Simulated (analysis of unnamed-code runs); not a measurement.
# A hopping polaron: hole on Mn in NaMnF₄

In NaMnF₄ (P2₁/c) one electron was removed, and the hole traps itself on a Mn atom with the lattice distorted round it. The picture follows the energy (PBEsol+U, 48 atoms) while all atoms move in a straight line from the structure with the hole on one atom to that with it on another, 4.9 Å away, keeping the lowest state found at each point.

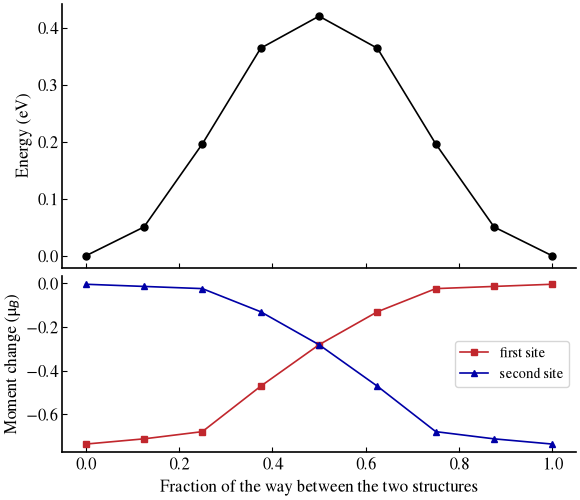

The energy rises to 0.42 eV halfway, and both ends are alike. At the start the hole sits on the first Mn atom, whose moment differs from that in the host by −0.74 μB; at the end it sits on the second. At the top both atoms share it (−0.28 and −0.28 μB). The straight line between the structures isn't the lowest path, and only a few of its points were run, so this is a rough figure for the barrier. Both the trapping and the barrier depend on the U that was chosen. Whether NaMnF₄ takes this structure at room conditions isn't tested here.

Unless a measurement is named, the values are calculated.

Wall times in the study that this comes from, which may hold more runs than are used here (PBEsol+U, spin-polarised, NaMnF4, 48 atoms, k-mesh 1×1×1, cutoff 420 eV), all on 4 threads of Intel Xeon at 2.60GHz (Ice Lake), shared host:

| run | charge | runs | wall time |
| --- | --- | --- | --- |
| relaxation of atoms | 0 | 1 | 26 s |
| relaxation of atoms | +1 | 2 | 50 s each |
| SCF, from a saved state | +1 | 10 | 9.1 to 13 s each |
| SCF | +1 | 1 | 14 s |

Each time is that of one step. Some steps read the files of earlier runs, which need not all be listed here.
